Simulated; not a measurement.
# Cost against accuracy in the optics of CsPbBr3

How far do the settings move the optical read-outs of CsPbBr3?

Method: DFT, r2SCAN, plane-wave PAW, default files, scalar-relativistic, independent-particle optical response without local fields.

## 1. Starting point

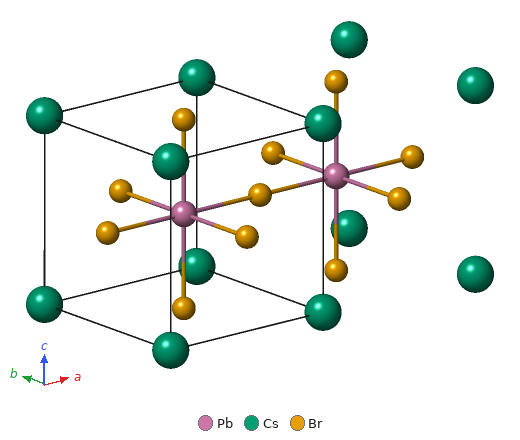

The cell as given, from a free direction (lead pink, caesium teal, bromine orange). 2×1×1 cells are drawn. Some periodic images of atoms are drawn too.

As a file:

```cif
data_structure
_symmetry_space_group_name_H-M 'P 1'
_symmetry_Int_Tables_number 1
_cell_length_a 5.8700
_cell_length_b 5.8700
_cell_length_c 5.8700
_cell_angle_alpha 90.000
_cell_angle_beta 90.000
_cell_angle_gamma 90.000
_cell_volume 202.26
loop_
_atom_site_label
_atom_site_type_symbol
_atom_site_fract_x
_atom_site_fract_y
_atom_site_fract_z
_atom_site_occupancy
Pb1 Pb 0.50000 0.50000 0.50000 1
Cs2 Cs 0.00000 0.00000 0.00000 1
Br3 Br 0.50000 0.50000 0.00000 1
Br4 Br 0.50000 0.00000 0.50000 1
Br5 Br 0.00000 0.50000 0.50000 1
```

## 2. Spectrum

The spectrum is a sum over vertical transitions between filled and empty bands at the fixed density, so many empty bands are needed.

The input, input.yaml:

```yaml
crystal:
  lattice:
    - [5.87, 0.0, 0.0]
    - [0.0, 5.87, 0.0]
    - [0.0, 0.0, 5.87]
  atoms:
    - { symbol: Pb, position: [0.5, 0.5, 0.5] }
    - { symbol: Cs, position: [0.0, 0.0, 0.0] }
    - { symbol: Br, position: [0.5, 0.5, 0.0] }
    - { symbol: Br, position: [0.5, 0.0, 0.5] }
    - { symbol: Br, position: [0.0, 0.5, 0.5] }
kpoints:
  mp_grid: { grid: [4, 4, 4] }
scf:
  occupations: { method: fixed }
hamiltonian:
  xc: r2scan
  pseudopotentials: { kind: paw }
output:
  optics:
    e_range: [0, 14]
    de: 0.05
    sigma: 0.1
    nscf_kmesh: { grid: [4, 4, 4] }
    bands: { spectra_wanted_up_to: 14 }
```

Run with:

```console
> dft run input.yaml --threads 4 --pin off --max-ram 8192MiB --backend cpu --events-out ev --progress --plain --runs-dir out
```

Numbers of over 12 decimals in the logs are rounded to 6 here.

Output:

```text
[...]
Crystal: 5 atoms, lattice volume = 202.262 Å³
Basis set: ecut = 500 eV, 5137 PW (Γ), exchange–correlation on 180×180×180 points (64 copies of the dense FFT grid, shifted against one another)
Bands: 27, of which v1, the nominal top of the filled ones, is band 22 counted from 1 (21 counted from 0)
[...]
Space group: Pm-3m (ITA 221), of the structure as read, at distance tolerance 5.9e-5 Å
k-points: 10 of 64
[...]
preconditioner: auto → Resta (q_TF=auto, 2.116 Å⁻¹)  ε∞=3.2  [insulator: Δε(μ)=1.895 eV  Ē_g=9.025 eV  n_scr=26 (ndim 8)  ℏωp=13.3 eV  f_vac=0.050  ε∞_Penn≈3.2]
[...]
SCF 1 converged in 10 iterations: F = -25992.714925 eV  dr2 = 2.13e-13
[...]
SCF converged after 10 iterations
Free energy (F): -25992.714925 eV
[...]
Fermi energy:    3.619109 eV
[...]
(head of the table of spectra)
# eps_inf(xx yy zz) = 4.485094 4.485094 4.485094
# eps_inf_bands = all
# eps_inf_summed_bands(xx yy zz) = 4.440466 4.440466 4.440466
# eps_inf_completed(xx yy zz) = 4.485094 4.485094 4.485094
# k_sum = mesh_cells
# eps2_relative_error = 0.0021
# eps_inf_relative_error = 0.0044
# f_sum_n_eff(xx yy zz) = 38.392307 38.392307 38.392307 of n_electrons = 44.000000
# f_sum_n_eff_momentum_only(xx yy zz) = 31.167423 31.167423 31.167423
# n_bands = 81
# n_bands_set_by = photon_energy
# valid_up_to_ev = 22.544683
# evaluated_top_ev = 46.600000
# all_electron_strengths = true
# band_completion = completed
# lanczos_steps = 6
# wanted_up_to_ev = 14.000000
# change_inside_cells = 0.0002 (estimated)
```

Wall time 59 s (4 threads of Intel Xeon at 2.50GHz (Skylake/Cascade Lake), shared host); peak memory 1.6 GiB; 3.5 min of CPU time.

Numbers from this step:

| Property | Result |
| --- | --- |
| electronic dielectric constant ε∞, mean over x, y and z (by symmetry where fewer were run) | 4.485 |
| absorption onset, first axis (α over 10⁴ cm⁻¹, or the direct gap if that lies higher) | 1.928 eV |
| main peak of Im epsilon, first axis | 4.426 eV |
| photocurrent from vertical transitions in a film 500 nm thick on a perfect mirror (two passes), AM1.5G, no front reflection, all carriers collected | 15.98 mA/cm² |
| least direct gap on the mesh | 1.889 eV |
| bands summed | 81 |
| spectra valid up to | 22.54 eV |
| program's estimate of the k-sum error in Im epsilon | 0.21 % |
| electrons in the f-sum | 38.39 |

The Im ε, any direction has structure finer than the step of the table below, so its rows give means over 0.5 eV, whole bins alone (the curve runs from 0 to 14 eV). Peaks (eV: height): 4.45: 4.66, 7.80: 4.23, 10.60: 3.59.

The Im ε, any direction by photon energy; means over each step:

```
photon energy (eV)  Im ε, any direction
               1.5               2.8e-4
               2.0                0.393
               2.5                 1.17
               3.0                 2.45
               3.5                 3.62
               4.0                 3.94
               4.5                 4.30
               5.0                 3.78
               5.5                 2.46
               6.0                 2.21
               6.5                 1.96
               7.0                 2.31
               7.5                 2.87
               8.0                 3.67
               8.5                 2.44
               9.0                 2.00
               9.5                 1.64
              10.0                 2.05
              10.5                 3.14
              11.0                 2.43
              11.5                 1.92
              12.0                 1.94
              12.5                 1.50
              13.0                 1.48
              13.5                 1.80
```

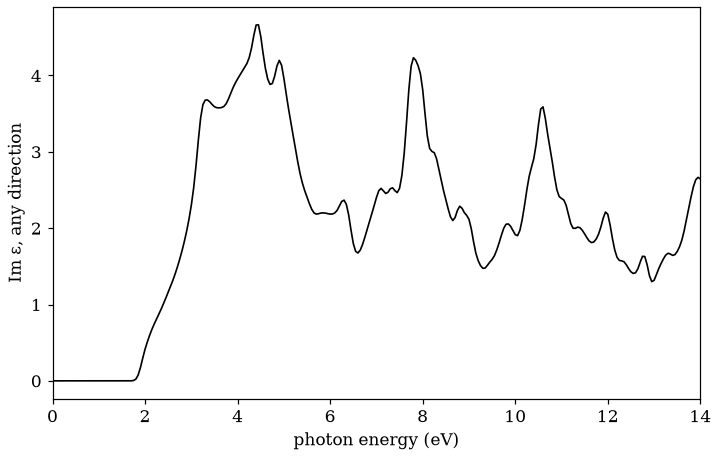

Im ε, any direction, plotted against photon energy.

## 3. Scissors of 0.4 eV

A scissors shift moves all empty bands up rigidly, as a cheap stand-in for the quasiparticle correction.

Edit input.yaml of step 2 so:

```diff
@@ -23,2 +23,3 @@
     sigma: 0.1
+    scissors: 0.4
     nscf_kmesh: { grid: [4, 4, 4] }
```

Output:

```text
[...]
Crystal: 5 atoms, lattice volume = 202.262 Å³
Basis set: ecut = 500 eV, 5137 PW (Γ), exchange–correlation on 180×180×180 points (64 copies of the dense FFT grid, shifted against one another)
Bands: 27, of which v1, the nominal top of the filled ones, is band 22 counted from 1 (21 counted from 0)
[...]
k-points: 10 of 64
[...]
SCF 1 converged in 10 iterations: F = -25992.714925 eV  dr2 = 2.13e-13
[...]
SCF converged after 10 iterations
Free energy (F): -25992.714925 eV
[...]
Fermi energy:    3.619109 eV
[...]
(head of the table of spectra)
# eps_inf(xx yy zz) = 4.244202 4.244202 4.244202
# eps_inf_bands = all
# eps_inf_summed_bands(xx yy zz) = 4.197172 4.197172 4.197172
# eps_inf_completed(xx yy zz) = 4.244202 4.244202 4.244202
# k_sum = mesh_cells
# eps2_relative_error = 0.0021
# eps_inf_relative_error = 0.0041
# f_sum_n_eff(xx yy zz) = 38.012247 38.012247 38.012247 of n_electrons = 44.000000
# f_sum_n_eff_momentum_only(xx yy zz) = 30.927191 30.927191 30.927191
# n_bands = 79
# n_bands_set_by = photon_energy
# valid_up_to_ev = 22.786404
# evaluated_top_ev = 46.050000
# all_electron_strengths = true
# band_completion = completed
# lanczos_steps = 7
# wanted_up_to_ev = 14.000000
# change_inside_cells = 0.0003 (estimated)
```

Run time: 53 s. Hardware: 4 threads; peak memory 1.6 GiB.

Read-outs, printed or worked out from the files:

```
electronic dielectric constant ε∞, mean over x, y and z (by symmetry where fewer were run)                                                          : 4.244
absorption onset, first axis (α over 10⁴ cm⁻¹, or the direct gap if that lies higher)                                                               : 2.310 eV
main peak of Im epsilon, first axis                                                                                                                 : 4.826 eV
photocurrent from vertical transitions in a film 500 nm thick on a perfect mirror (two passes), AM1.5G, no front reflection, all carriers collected : 8.547 mA/cm²
least direct gap on the mesh                                                                                                                        : 2.289 eV
bands summed                                                                                                                                        : 79
spectra valid up to                                                                                                                                 : 22.79 eV
electrons in the f-sum                                                                                                                              : 38.01
```

The Im ε has structure finer than the step of the table below, so its rows give means over 1 eV, whole bins alone (the curve runs from 0 to 14 eV). Peaks (eV: height): base run 4.5: 4.66, 7.8: 4.23, 10.6: 3.59; scissors of 0.4 eV 4.8: 4.66, 8.2: 4.23, 11.0: 3.59.

The runs together. Im ε against photon energy; means over each step:

```
photon energy (eV)  base run  scissors of 0.4 eV
                 1         0                   0
                 2     0.442              0.0902
                 3      2.48                1.43
                 4      4.00                3.65
                 5      3.58                4.17
                 6      2.22                2.49
                 7      2.21                2.10
                 8      3.32                3.18
                 9      1.92                2.43
                10      2.19                1.76
                11      2.56                2.80
                12      1.81                2.00
                13      1.52                1.51
```

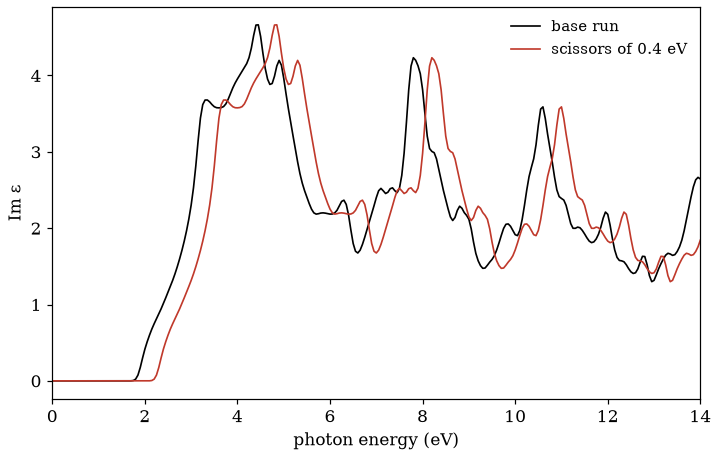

Im ε, plotted against photon energy.

ε∞ goes from 4.49 to 4.24, the least direct gap goes from 1.89 to 2.29 eV, the onset goes from 1.93 to 2.31 eV and the main peak goes from 4.43 to 4.83 eV, at about the same cost.

## 4. Scissors of 0.8 eV

Edit input.yaml of step 3 so:

```diff
@@ -23,3 +23,3 @@
     sigma: 0.1
-    scissors: 0.4
+    scissors: 0.8
     nscf_kmesh: { grid: [4, 4, 4] }
```

Output:

```text
[...]
Crystal: 5 atoms, lattice volume = 202.262 Å³
Basis set: ecut = 500 eV, 5137 PW (Γ), exchange–correlation on 180×180×180 points (64 copies of the dense FFT grid, shifted against one another)
Bands: 27, of which v1, the nominal top of the filled ones, is band 22 counted from 1 (21 counted from 0)
[...]
k-points: 10 of 64
[...]
SCF 1 converged in 10 iterations: F = -25992.714925 eV  dr2 = 2.13e-13
[...]
SCF converged after 10 iterations
Free energy (F): -25992.714925 eV
[...]
Fermi energy:    3.619109 eV
[...]
(head of the table of spectra)
# eps_inf(xx yy zz) = 4.041134 4.041134 4.041134
# eps_inf_bands = all
# eps_inf_summed_bands(xx yy zz) = 3.991961 3.991961 3.991961
# eps_inf_completed(xx yy zz) = 4.041134 4.041134 4.041134
# k_sum = mesh_cells
# eps2_relative_error = 0.0022
# eps_inf_relative_error = 0.0042
# f_sum_n_eff(xx yy zz) = 37.656998 37.656998 37.656998 of n_electrons = 44.000000
# f_sum_n_eff_momentum_only(xx yy zz) = 30.689681 30.689681 30.689681
# n_bands = 77
# n_bands_set_by = photon_energy
# valid_up_to_ev = 22.602224
# evaluated_top_ev = 46.250000
# all_electron_strengths = true
# band_completion = completed
# lanczos_steps = 7
# wanted_up_to_ev = 14.000000
# change_inside_cells = 0.0003 (estimated)
```

It took 55 s on 4 threads; peak memory 1.5 GiB.

Numbers from this step:

```
electronic dielectric constant ε∞, mean over x, y and z (by symmetry where fewer were run)                                                          : 4.041
absorption onset, first axis (α over 10⁴ cm⁻¹, or the direct gap if that lies higher)                                                               : 2.698 eV
main peak of Im epsilon, first axis                                                                                                                 : 5.226 eV
photocurrent from vertical transitions in a film 500 nm thick on a perfect mirror (two passes), AM1.5G, no front reflection, all carriers collected : 3.838 mA/cm²
least direct gap on the mesh                                                                                                                        : 2.689 eV
bands summed                                                                                                                                        : 77
spectra valid up to                                                                                                                                 : 22.60 eV
program's estimate of the k-sum error in Im epsilon                                                                                                 : 0.22 %
electrons in the f-sum                                                                                                                              : 37.66
```

The Im ε has structure finer than the step of the table below, so its rows give means over 1 eV, whole bins alone (the curve runs from 0 to 14 eV). Peaks (eV: height): base run 4.5: 4.66, 7.8: 4.23, 10.6: 3.59; scissors of 0.8 eV 5.2: 4.66, 8.6: 4.23, 11.4: 3.59.

The runs together. Im ε against photon energy; means over each step:

```
photon energy (eV)  base run  scissors of 0.8 eV
                 1         0                   0
                 2     0.442              1.7e-5
                 3      2.48               0.706
                 4      4.00                2.93
                 5      3.58                4.11
                 6      2.22                3.21
                 7      2.21                2.11
                 8      3.32                2.48
                 9      1.92                3.14
                10      2.19                1.83
                11      2.56                2.54
                12      1.81                2.24
                13      1.52                1.73
```

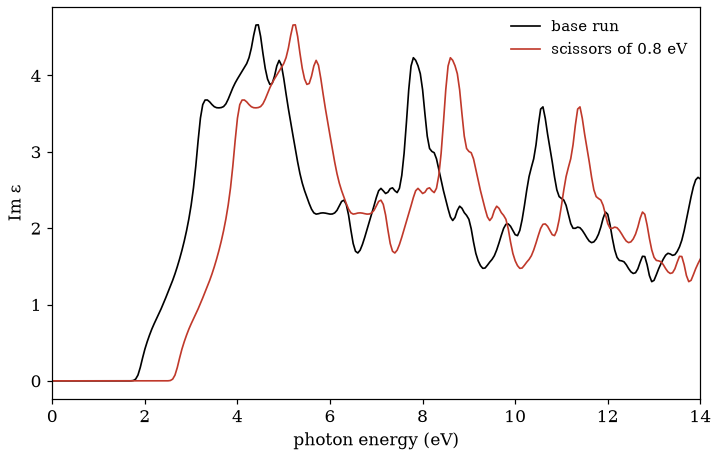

Im ε against photon energy.

ε∞ goes from 4.49 to 4.04, the least direct gap goes from 1.89 to 2.69 eV, the onset goes from 1.93 to 2.70 eV and the main peak goes from 4.43 to 5.23 eV, at about the same cost.

## 5. Scissors of 1.2 eV

Edit input.yaml of step 4 so:

```diff
@@ -23,3 +23,3 @@
     sigma: 0.1
-    scissors: 0.8
+    scissors: 1.2
     nscf_kmesh: { grid: [4, 4, 4] }
```

Output:

```text
[...]
Crystal: 5 atoms, lattice volume = 202.262 Å³
Basis set: ecut = 500 eV, 5137 PW (Γ), exchange–correlation on 180×180×180 points (64 copies of the dense FFT grid, shifted against one another)
Bands: 27, of which v1, the nominal top of the filled ones, is band 22 counted from 1 (21 counted from 0)
[...]
k-points: 10 of 64
[...]
SCF 1 converged in 10 iterations: F = -25992.714925 eV  dr2 = 2.13e-13
[...]
SCF converged after 10 iterations
Free energy (F): -25992.714925 eV
[...]
Fermi energy:    3.619109 eV
[...]
(head of the table of spectra)
# eps_inf(xx yy zz) = 3.866789 3.866789 3.866789
# eps_inf_bands = all
# eps_inf_summed_bands(xx yy zz) = 3.815548 3.815548 3.815548
# eps_inf_completed(xx yy zz) = 3.866789 3.866789 3.866789
# k_sum = mesh_cells
# eps2_relative_error = 0.0022
# eps_inf_relative_error = 0.0043
# f_sum_n_eff(xx yy zz) = 37.316521 37.316521 37.316521 of n_electrons = 44.000000
# f_sum_n_eff_momentum_only(xx yy zz) = 30.462633 30.462633 30.462633
# n_bands = 75
# n_bands_set_by = photon_energy
# valid_up_to_ev = 22.401564
# evaluated_top_ev = 46.350000
# all_electron_strengths = true
# band_completion = completed
# lanczos_steps = 7
# wanted_up_to_ev = 14.000000
# change_inside_cells = 0.0003 (estimated)
```

Run time: 56 s. Hardware: 4 threads; peak memory 1.6 GiB.

Numbers from this step:

* electronic dielectric constant ε∞, mean over x, y and z (by symmetry where fewer were run): 3.867
* absorption onset, first axis (α over 10⁴ cm⁻¹, or the direct gap if that lies higher): 3.089 eV
* main peak of Im epsilon, first axis: 5.626 eV
* photocurrent from vertical transitions in a film 500 nm thick on a perfect mirror (two passes), AM1.5G, no front reflection, all carriers collected: 1.340 mA/cm²
* least direct gap on the mesh: 3.089 eV
* bands summed: 75
* spectra valid up to: 22.40 eV
* electrons in the f-sum: 37.32

The Im ε has structure finer than the step of the table below, so its rows give means over 1 eV, whole bins alone (the curve runs from 0 to 14 eV). Peaks (eV: height): base run 4.5: 4.66, 7.8: 4.23, 10.6: 3.59; scissors of 1.2 eV 5.7: 4.66, 9.0: 4.23, 11.8: 3.59.

The runs together. Im ε against photon energy; means over each step:

```
photon energy (eV)  base run  scissors of 1.2 eV
                 1         0                   0
                 2     0.442                   0
                 3      2.48               0.239
                 4      4.00                1.95
                 5      3.58                3.81
                 6      2.22                3.97
                 7      2.21                2.31
                 8      3.32                2.14
                 9      1.92                3.29
                10      2.19                2.15
                11      2.56                1.90
                12      1.81                2.75
                13      1.52                1.91
```

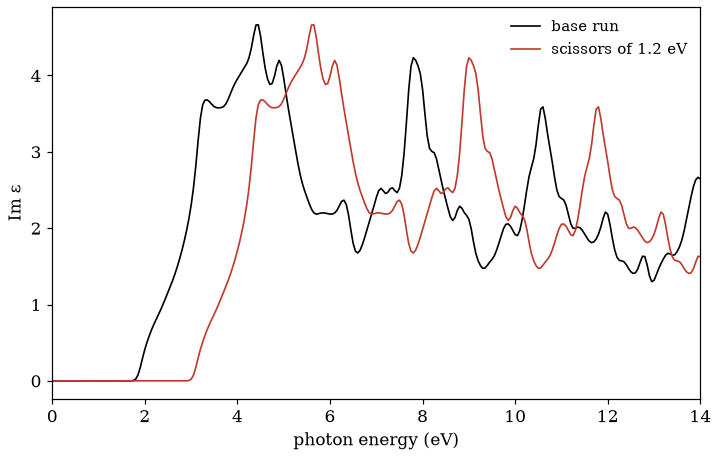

Im ε, plotted against photon energy.

ε∞ goes from 4.49 to 3.87, the least direct gap goes from 1.89 to 3.09 eV, the onset goes from 1.93 to 3.09 eV and the main peak goes from 4.43 to 5.63 eV, at about the same cost.

## 6. Scissors of 1.6 eV

The gap is opened by hand; the transitions move up and the static response falls.

Edit input.yaml of step 5 so:

```diff
@@ -23,3 +23,3 @@
     sigma: 0.1
-    scissors: 1.2
+    scissors: 1.6
     nscf_kmesh: { grid: [4, 4, 4] }
```

Output:

```text
[...]
Crystal: 5 atoms, lattice volume = 202.262 Å³
Basis set: ecut = 500 eV, 5137 PW (Γ), exchange–correlation on 180×180×180 points (64 copies of the dense FFT grid, shifted against one another)
Bands: 27, of which v1, the nominal top of the filled ones, is band 22 counted from 1 (21 counted from 0)
[...]
k-points: 10 of 64
[...]
SCF 1 converged in 10 iterations: F = -25992.714925 eV  dr2 = 2.13e-13
[...]
SCF converged after 10 iterations
Free energy (F): -25992.714925 eV
[...]
Fermi energy:    3.619109 eV
[...]
(head of the table of spectra)
# eps_inf(xx yy zz) = 3.714964 3.714964 3.714964
# eps_inf_bands = all
# eps_inf_summed_bands(xx yy zz) = 3.661576 3.661576 3.661576
# eps_inf_completed(xx yy zz) = 3.714964 3.714964 3.714964
# k_sum = mesh_cells
# eps2_relative_error = 0.0022
# eps_inf_relative_error = 0.0044
# f_sum_n_eff(xx yy zz) = 37.000488 37.000488 37.000488 of n_electrons = 44.000000
# f_sum_n_eff_momentum_only(xx yy zz) = 30.238570 30.238570 30.238570
# n_bands = 73
# n_bands_set_by = photon_energy
# valid_up_to_ev = 21.810387
# evaluated_top_ev = 46.700000
# all_electron_strengths = true
# band_completion = completed
# lanczos_steps = 7
# wanted_up_to_ev = 14.000000
# change_inside_cells = 0.0003 (estimated)
```

Wall time 62 s (4 threads); peak memory 1.5 GiB; 3.7 min of CPU time.

Read-outs, printed or worked out from the files:

- electronic dielectric constant ε∞, mean over x, y and z (by symmetry where fewer were run): 3.715
- absorption onset, first axis (α over 10⁴ cm⁻¹, or the direct gap if that lies higher): 3.489 eV
- main peak of Im epsilon, first axis: 6.026 eV
- photocurrent from vertical transitions in a film 500 nm thick on a perfect mirror (two passes), AM1.5G, no front reflection, all carriers collected: 0.4344 mA/cm²
- least direct gap on the mesh: 3.489 eV
- bands summed: 73
- spectra valid up to: 21.81 eV
- electrons in the f-sum: 37.00

The Im ε has structure finer than the step of the table below, so its rows give means over 1 eV, whole bins alone (the curve runs from 0 to 14 eV). Peaks (eV: height): base run 4.5: 4.66, 7.8: 4.23, 10.6: 3.59; scissors of 1.6 eV 6.0: 4.66, 9.4: 4.23, 12.2: 3.59.

The runs together. The Im ε by photon energy; means over each step:

```
photon energy (eV)  base run  scissors of 1.6 eV
                 1         0                   0
                 2     0.442                   0
                 3      2.48             0.00948
                 4      4.00                1.04
                 5      3.58                3.33
                 6      2.22                4.17
                 7      2.21                2.84
                 8      3.32                2.06
                 9      1.92                2.91
                10      2.19                2.77
                11      2.56                1.79
                12      1.81                2.71
                13      1.52                2.05
```

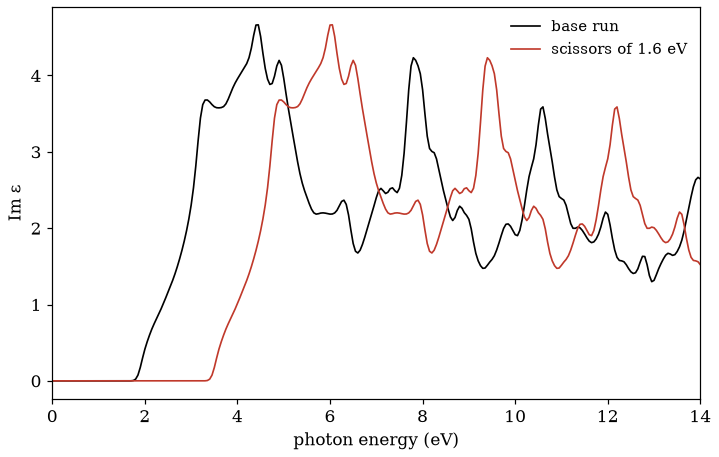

Im ε against photon energy.

ε∞ goes from 4.49 to 3.71, the least direct gap goes from 1.89 to 3.49 eV, the onset goes from 1.93 to 3.49 eV and the main peak goes from 4.43 to 6.03 eV, at about the same cost.

[end of part 1 of 2]

[Logs are printed without paths, hosts, clocks, repeated set-up lines and the standing remarks that a program may print on its own settings, such as how far it seeks lower states.]

[Hosts, paths, dates, database ids (printed as entryN), source tags and the programs' standing remarks are cut or masked in the printed files.]
